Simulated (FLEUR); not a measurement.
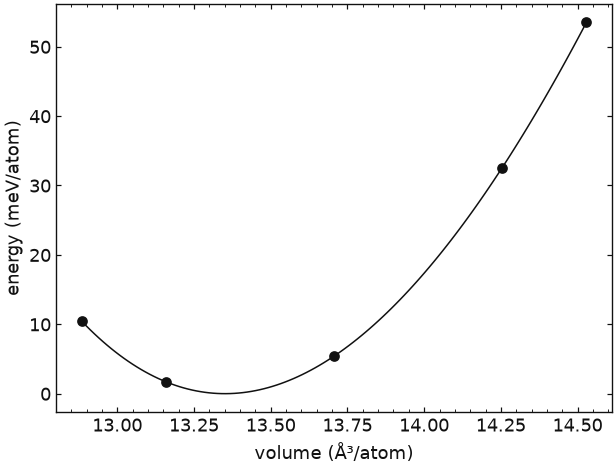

The plot gives the computed energy against volume for Al₂Ru, space group I4/mmm (No. 139).

Structure:
```
CELL_PARAMETERS angstrom
-1.56042 1.56042 4.22181
1.56042 -1.56042 4.22181
1.56042 1.56042 -4.22181
ATOMIC_POSITIONS crystal
Ru 0.00000 0.00000 0.00000
Al 0.34080 0.34080 0.00000
Al 0.65920 0.65920 0.00000
```

Method: all-electron LAPW DFT, no spin polarisation; energies at scaled volumes of the given cell, shape and fractions fixed, counted from the fit's minimum, third-order Birch-Murnaghan fit (FLEUR MaX-R8.1 (later development tree)). Level: LDA.

- k mesh: 12×12×12
- occupations: Fermi–Dirac
- smearing width: 0.05 eV
- potentials: all electron
- program settings: basis FLAPW, kmax 5.21 1/bohr

**How stiff is the solid, and where is its volume at rest?**

A third-order Birch–Murnaghan fit gives V0 = 13.35 Å³/atom, B0 = 192 GPa and B′ = 4.4.

Note: shape and atomic fractions are frozen while scaling, which makes layered, chain and framework solids too stiff.

The computed values:

```
volume (Å³/atom)  energy (meV/atom)
           12.88              10.45
           13.16               1.72
           13.71               5.40
           14.25              32.59
           14.53              53.50
```
